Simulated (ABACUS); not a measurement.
# Band-structure run of SiO₂ (part 1 of 2)

System: SiO₂ (I-42d, 6 atoms in the cell).
Method: Kohn-Sham DFT of a periodic cell, PBEsol, PseudoDojo NC SR 0.5 PBE standard, no spin polarisation (ABACUS 3.10.1).

The structure derives from a Materials Project entry.

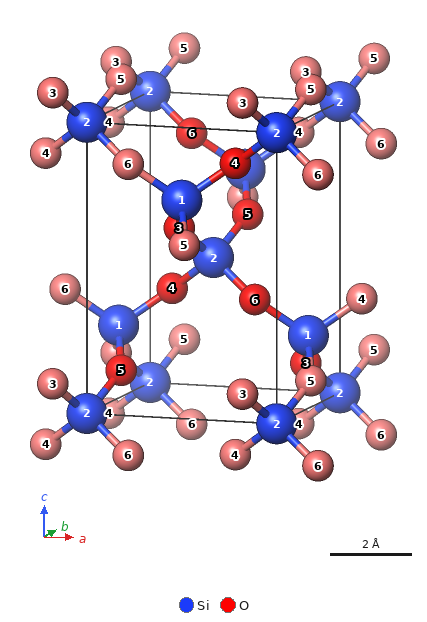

**Figure 1.** The structure as given in the input (ball-and-stick view of the cell 2 times as large as that of the calculation, set on its symmetry axes, seen slightly off an axis; neighbours outside the cell are drawn fainter; atoms are numbered from 1 in the order of the input). An atom can appear more than once, as a periodic image.

**The input**
```python
"""ABACUS run from a structure file: ASE reads it, the script writes STRU, KPT and INPUT."""
import re
import subprocess
import spglib
from ase import Atoms
from ase.io import read
from ase.units import Bohr

atoms = read("SiO2.cif")
cell, frac, numbers = spglib.standardize_cell((atoms.cell[:], atoms.get_scaled_positions(), atoms.numbers), to_primitive=True, symprec=1e-4)
atoms = Atoms(numbers=numbers, cell=cell, scaled_positions=frac, pbc=True)  # the primitive cell
atoms = atoms[(-atoms.numbers).argsort(kind="stable")]  # ABACUS lists atoms element by element
pseudo = {'Si': 'Si.upf', 'O': 'O.upf'}
orbital = {}
magmoms = None
kmesh = [6, 6, 6]
params = {
    'suffix': 'SiO2',
    'calculation': 'scf',
    'basis_type': 'pw',
    'pseudo_dir': './',
    'symmetry': 1,
    'dft_functional': 'pbesol',
    'ecutwfc': 84,
    'pseudo_rcut': 7,
    'nspin': 1,
    'nbands': 26,
    'ks_solver': 'dav',
    'smearing_method': 'fd',
    'smearing_sigma': 0.00367493,
    'scf_thr': 1e-08,
    'scf_nmax': 100,
    'mixing_type': 'broyden',
    'mixing_beta': 0.7,
    'cal_force': 1,
    'cal_stress': 1,
    'out_chg': 1,
    'out_pot': 2,
    'out_elf': 1,
}

symbols = atoms.get_chemical_symbols()
elements = list(dict.fromkeys(symbols))
lines = ["ATOMIC_SPECIES"] + [f"{e} {atoms.get_masses()[symbols.index(e)]:.4f} {pseudo[e]}" for e in elements]
if orbital:
    lines += ["", "NUMERICAL_ORBITAL"] + [orbital[e] for e in elements]
lines += ["", "LATTICE_CONSTANT", f"{1 / Bohr:.10f}", "", "LATTICE_VECTORS"]
lines += [" ".join(f"{x:.10f}" for x in v) for v in atoms.cell]
lines += ["", "ATOMIC_POSITIONS", "Direct"]
for e in elements:
    lines += ["", e, "0.0", str(symbols.count(e))]
    for i, p in enumerate(atoms.get_scaled_positions(wrap=False)):
        if symbols[i] == e:
            mag = "" if magmoms is None else " mag " + " ".join(str(x) for x in (magmoms[i] if isinstance(magmoms[i], list) else [magmoms[i]]))
            lines.append(" ".join(f"{x:.10f}" for x in p) + " 1 1 1" + mag)
open("STRU", "w").write("\n".join(lines) + "\n")
open("KPT", "w").write("K_POINTS\n0\nGamma\n%d %d %d 0 0 0\n" % tuple(kmesh))
open("INPUT", "w").write("INPUT_PARAMETERS\n" + "".join(f"{k:<20s}{v}\n" for k, v in params.items()))

done = subprocess.run(['mpirun', '-np', '4', 'abacus'])
if done.returncode:
    raise SystemExit(done.returncode)
log = open("OUT.SiO2/running_scf.log").read()
print("final energy (eV):", re.findall(r"FINAL_ETOT_IS (\S+)", log))
```

**File SiO2.cif**
```
data_SiO2
_cell_length_a 4.95458093
_cell_length_b 4.95458093
_cell_length_c 7.31134248
_cell_angle_alpha 90.00000000
_cell_angle_beta 90.00000000
_cell_angle_gamma 90.00000000
_space_group_name_H-M_alt 'I-42d'
_space_group_name_Hall 'I -4 2bw'
_space_group_IT_number 122
loop_
_space_group_symop_operation_xyz
'x,y,z'
'y,-x,-z'
'-x,-y,z'
'-y,x,-z'
'x,-y+1/2,-z+1/4'
'y,x+1/2,z+1/4'
'-x,y+1/2,-z+1/4'
'-y,-x+1/2,z+1/4'
'x+1/2,y+1/2,z+1/2'
'y+1/2,-x+1/2,-z+1/2'
'-x+1/2,-y+1/2,z+1/2'
'-y+1/2,x+1/2,-z+1/2'
'x+1/2,-y,-z+3/4'
'y+1/2,x,z+3/4'
'-x+1/2,y,-z+3/4'
'-y+1/2,-x,z+3/4'
loop_
_atom_site_label
_atom_site_type_symbol
_atom_site_symmetry_multiplicity
_atom_site_Wyckoff_symbol
_atom_site_fract_x
_atom_site_fract_y
_atom_site_fract_z
_atom_site_occupancy
Si1 Si 4 a 0.0000000000 0.5000000000 0.2500000000 1
O1 O 8 d 0.9032138700 0.7500000000 0.1250000000 1
```

**File INPUT**
```
INPUT_PARAMETERS
suffix              SiO2
calculation         scf
basis_type          pw
pseudo_dir          ./
symmetry            1
dft_functional      pbesol
ecutwfc             84
pseudo_rcut         7
nspin               1
nbands              26
ks_solver           dav
smearing_method     fd
smearing_sigma      0.00367493
scf_thr             1e-08
scf_nmax            100
mixing_type         broyden
mixing_beta         0.7
cal_force           1
cal_stress          1
out_chg             1
out_pot             2
out_elf             1
```

**File STRU**
```
ATOMIC_SPECIES
Si 28.0850 Si.upf
O 15.9990 O.upf

LATTICE_CONSTANT
1.8897261258

LATTICE_VECTORS
-2.4772904650 2.4772904650 3.6556712400
2.4772904650 -2.4772904650 3.6556712400
2.4772904650 2.4772904650 -3.6556712400

ATOMIC_POSITIONS
Direct

Si
0.0
2
0.7500000000 0.2500000000 0.5000000000 1 1 1
0.0000000000 -0.0000000000 0.0000000000 1 1 1

O
0.0
4
0.8750000000 0.0282138700 0.6532138700 1 1 1
0.9717861300 0.6250000000 0.8467861300 1 1 1
0.3750000000 0.2217861300 0.3467861300 1 1 1
0.7782138700 0.1250000000 0.1532138700 1 1 1
```

**File KPT**
```
K_POINTS
0
Gamma
6 6 6 0 0 0
```

Launch command:
```bash
OMP_NUM_THREADS=1 python run_abacus.py > log
```

**The program's output**
```
ABACUS v3.10.1

               Atomic-orbital Based Ab-initio Computation at UStc

 ------------------------------------------------------------------------------------

 READING GENERAL INFORMATION
                           global_out_dir = OUT.SiO2/
                           global_in_card = INPUT
                               pseudo_dir = ./
                              orbital_dir =
                                    DSIZE = 4
                                    GSIZE = 1

 READING UNITCELL INFORMATION
                                    ntype = 2
                  lattice constant (Bohr) = 1.88973
              lattice constant (Angstrom) = 1

 READING ATOM TYPE 1
                               atom label = Si
                      L=0, number of zeta = 1
                      L=1, number of zeta = 1
                      L=2, number of zeta = 1
             number of atom for this type = 2

 READING ATOM TYPE 2
                               atom label = O
                      L=0, number of zeta = 1
                      L=1, number of zeta = 1
                      L=2, number of zeta = 1
             number of atom for this type = 4

                        TOTAL ATOM NUMBER = 6
DIRECT COORDINATES
    atom                   x                   y                   z     mag                  vx                  vy                  vz
taud_Si1            0.7500000000        0.2500000000        0.5000000000  0.0000        0.0000000000        0.0000000000        0.0000000000
taud_Si2            0.0000000000        0.0000000000        0.0000000000  0.0000        0.0000000000        0.0000000000        0.0000000000
taud_O1            0.8750000000        0.0282138700        0.6532138700  0.0000        0.0000000000        0.0000000000        0.0000000000
taud_O2            0.9717861300        0.6250000000        0.8467861300  0.0000        0.0000000000        0.0000000000        0.0000000000
taud_O3            0.3750000000        0.2217861300        0.3467861300  0.0000        0.0000000000        0.0000000000        0.0000000000
taud_O4            0.7782138700        0.1250000000        0.1532138700  0.0000        0.0000000000        0.0000000000        0.0000000000

                          Volume (Bohr^3) = 605.588
                             Volume (A^3) = 89.7388

 Lattice vectors: (Cartesian coordinate: in unit of a_0)
             -2.47729            +2.47729            +3.65567
             +2.47729            -2.47729            +3.65567
             +2.47729            +2.47729            -3.65567
 Reciprocal vectors: (Cartesian coordinate: in unit of 2 pi/a_0)
                   +0           +0.201833           +0.136774
            +0.201833                  +0           +0.136774
            +0.201833           +0.201833                  +0
 The esolver type has been set to : ksdft_pw

                PAO radial cut off (Bohr) = 7

 Read in pseudopotential file is Si.upf
                     pseudopotential type = NC
          exchange-correlation functional = PBE
                 nonlocal core correction = 1
                        valence electrons = 4
                                     lmax = 2
                           number of zeta = 2
                     number of projectors = 6
                           L of projector = 0
                           L of projector = 0
                           L of projector = 1
                           L of projector = 1
                           L of projector = 2
                           L of projector = 2
 XC functional updated to : pbesol
          exchange-correlation functional = PBESOL
                PAO radial cut off (Bohr) = 7

 Read in pseudopotential file is O.upf
                     pseudopotential type = NC
          exchange-correlation functional = PBE
                 nonlocal core correction = 1
                        valence electrons = 6
                                     lmax = 2
                           number of zeta = 2
                     number of projectors = 5
                           L of projector = 0
                           L of projector = 0
                           L of projector = 1
                           L of projector = 1
                           L of projector = 2
 XC functional updated to : pbesol
          exchange-correlation functional = PBESOL
     initial pseudo atomic orbital number = 24

 SETUP THE ELECTRONS NUMBER
            electron number of element Si = 4
      total electron number of element Si = 8
             electron number of element O = 6
       total electron number of element O = 24
            AUTOSET number of electrons:  = 32
                           occupied bands = 16
                                   NBANDS = 26
                                   NLOCAL = 54

 SETUP THE PLANE WAVE BASIS
 energy cutoff for charge/potential (unit:Ry) = 336
            fft grid for charge/potential = [ 60, 60, 60 ]
                        fft grid division = [ 1, 1, 1 ]
        big fft grid for charge/potential = [ 60, 60, 60 ]
                                     nbxx = 54000
                                     nrxx = 54000

 SETUP PLANE WAVES FOR CHARGE/POTENTIAL
                    number of plane waves = 63001
                         number of sticks = 2443

 PARALLEL PW FOR CHARGE/POTENTIAL
     PROC   COLUMNS(POT)             PW
        1            611          15751
        2            611          15751
        3            611          15750
        4            610          15749
 --------------- sum -------------------
        4           2443          63001
                            number of |g| = 3167
                                  max |g| = 30.3907
                                  min |g| = 0.222391

----------- Double Check Mixing Parameters Begin ------------
mixing_type: broyden
mixing_beta: 0.7
mixing_gg0: 1
mixing_gg0_min: 0.1
mixing_ndim: 8
----------- Double Check Mixing Parameters End ------------

 LATTICE VECTORS: (CARTESIAN COORDINATE: IN UNIT OF A0)
             -2.47729            +2.47729            +3.65567
             +2.47729            -2.47729            +3.65567
             +2.47729            +2.47729            -3.65567
                       right hand lattice = 1
                                   NORM_A = 5.06339
                                   NORM_B = 5.06339
                                   NORM_C = 5.06339
                           ALPHA (DEGREE) = 121.417
                           BETA  (DEGREE) = 121.417
                           GAMMA (DEGREE) = 87.5633

 The lattice vectors have been changed (STRU_SIMPLE.cif)

(for optimal symmetric configuration:)
                             BRAVAIS TYPE = 6
                     BRAVAIS LATTICE NAME = 06. Tetrogonal I (body-centered)
                                    ibrav = 6
                                    IBRAV = 6
                                  BRAVAIS = BODY CENTERED TETROGONAL CELL
                       LATTICE CONSTANT A = 4.95458
                                C/A RATIO = 1.47567
Original cell was already a primitive cell.
                        ROTATION MATRICES = 16
              PURE POINT GROUP OPERATIONS = 4
                   SPACE GROUP OPERATIONS = 8
                                       C2 = 1
                                       C3 = 0
                                       C4 = 0
                                       C6 = 0
                                       S1 = 0
                                       S3 = 0
                                       S4 = 2
                                       S6 = 0
                              POINT GROUP = S_4
                                       C2 = 3
                                       C3 = 0
                                       C4 = 0
                                       C6 = 0
                                       S1 = 2
                                       S3 = 0
                                       S4 = 2
                                       S6 = 0
               POINT GROUP IN SPACE GROUP = D_2d

 SETUP K-POINTS
                                    nspin = 1
                   Input type of k points = Monkhorst-Pack(Gamma)
                                   nkstot = 216
                       right hand lattice = 1
(for reciprocal lattice: )
                             BRAVAIS TYPE = 6
                     BRAVAIS LATTICE NAME = 06. Tetrogonal I (body-centered)
                                    ibrav = 6
                       right hand lattice = 1
(for k-lattice: )
                             BRAVAIS TYPE = 6
                     BRAVAIS LATTICE NAME = 06. Tetrogonal I (body-centered)
                                    ibrav = 6
                       right hand lattice = 1
                        ROTATION MATRICES = 16
                               nkstot_ibz = 30
K-POINTS REDUCTION ACCORDING TO SYMMETRY
     IBZ    DIRECT_X    DIRECT_Y    DIRECT_Z  WEIGHT  ibz2bz
       1  0.00000000  0.00000000  0.00000000  0.0046       0
       2 -0.16666667  0.00000000  0.16666667  0.0370       1
       3 -0.33333333  0.00000000  0.33333333  0.0370       2
       4  0.50000000  0.00000000  0.50000000  0.0185       3
       5 -0.16666667 -0.16666667  0.33333333  0.0370       7
       6  0.33333333  0.16666667  0.50000000  0.0741       8
       7  0.50000000  0.16666667  0.33333333  0.0741       9
       8 -0.33333333  0.16666667  0.16666667  0.0741      10
       9 -0.16666667  0.16666667  0.00000000  0.0185      11
      10  0.33333333  0.33333333  0.33333333  0.0370      14
      11  0.50000000  0.33333333  0.16666667  0.0741      15
      12 -0.33333333  0.33333333  0.00000000  0.0185      16
      13  0.50000000  0.50000000  0.00000000  0.0093      21
      14  0.50000000  0.16666667  0.16666667  0.0370      43
      15  0.33333333  0.16666667  0.33333333  0.0370      44
      16 -0.16666667  0.16666667  0.16666667  0.0185      47
      17  0.33333333  0.33333333  0.16666667  0.0185      50
      18 -0.33333333  0.33333333  0.16666667  0.0370      52
      19 -0.33333333  0.16666667  0.33333333  0.0370      53
      20  0.50000000  0.50000000  0.16666667  0.0185      57
      21  0.50000000  0.33333333  0.33333333  0.0741      58
      22  0.50000000  0.16666667  0.50000000  0.0370      59
      23  0.33333333  0.33333333  0.50000000  0.0370      64
      24  0.33333333  0.16666667 -0.33333333  0.0370      65
      25  0.16666667  0.16666667 -0.16666667  0.0093      71
      26 -0.33333333  0.33333333  0.33333333  0.0185      88
      27  0.50000000  0.50000000  0.33333333  0.0185      93
      28  0.50000000  0.33333333  0.50000000  0.0370      94
      29  0.33333333  0.33333333 -0.33333333  0.0093     100
      30  0.50000000  0.50000000  0.50000000  0.0046     129

                               nkstot now = 30
[... K-POINTS DIRECT COORDINATES: 30 rows ...]

           k-point number in this process = 30
       minimum distributed K point number = 30
[... stars of the k points ...]

[... K-POINTS CARTESIAN COORDINATES: 30 rows ...]

[... K-POINTS DIRECT COORDINATES: 30 rows ...]

 SETUP PLANE WAVES FOR WAVE FUNCTIONS
     energy cutoff for wavefunc (unit:Ry) = 84
              fft grid for wave functions = [ 60, 60, 60 ]
                    number of plane waves = 10947
                         number of sticks = 763

 PARALLEL PW FOR WAVE FUNCTIONS
     PROC   COLUMNS(POT)             PW
        1            190           2737
        2            191           2736
        3            191           2737
        4            191           2737
 --------------- sum -------------------
        4            763          10947

 SETUP NONLOCAL PSEUDOPOTENTIALS IN PLANE WAVE BASIS
 Si non-local projectors:
 projector 1 L=0
 projector 2 L=0
 projector 3 L=1
 projector 4 L=1
 projector 5 L=2
 projector 6 L=2
 O non-local projectors:
 projector 1 L=0
 projector 2 L=0
 projector 3 L=1
 projector 4 L=1
 projector 5 L=2
      TOTAL NUMBER OF NONLOCAL PROJECTORS = 88

 Init Non-Local PseudoPotential table :
 Init Non-Local-Pseudopotential done.

                                     npwx = 1988

 Make real space PAO into reciprocal space.
       max mesh points in Pseudopotential = 701
     dq(describe PAO in reciprocal space) = 0.01
                                    max q = 1104

 number of pseudo atomic orbitals for Si is 2
WARNING: norm of atomic wavefunction # 1 of atomic type Si is 0.999875, renormalized
WARNING: norm of atomic wavefunction # 2 of atomic type Si is 0.996128, renormalized

 number of pseudo atomic orbitals for O is 2
WARNING: norm of atomic wavefunction # 2 of atomic type O is 0.999977, renormalized

 -------------------------------------------
 SELF-CONSISTENT
 -------------------------------------------
                                 init_chg = atomic

 PW ALGORITHM --------------- ION=   1  ELEC=   1--------------------------------

 Density error is 1.35433723684
                          Error Threshold = 0.01
```
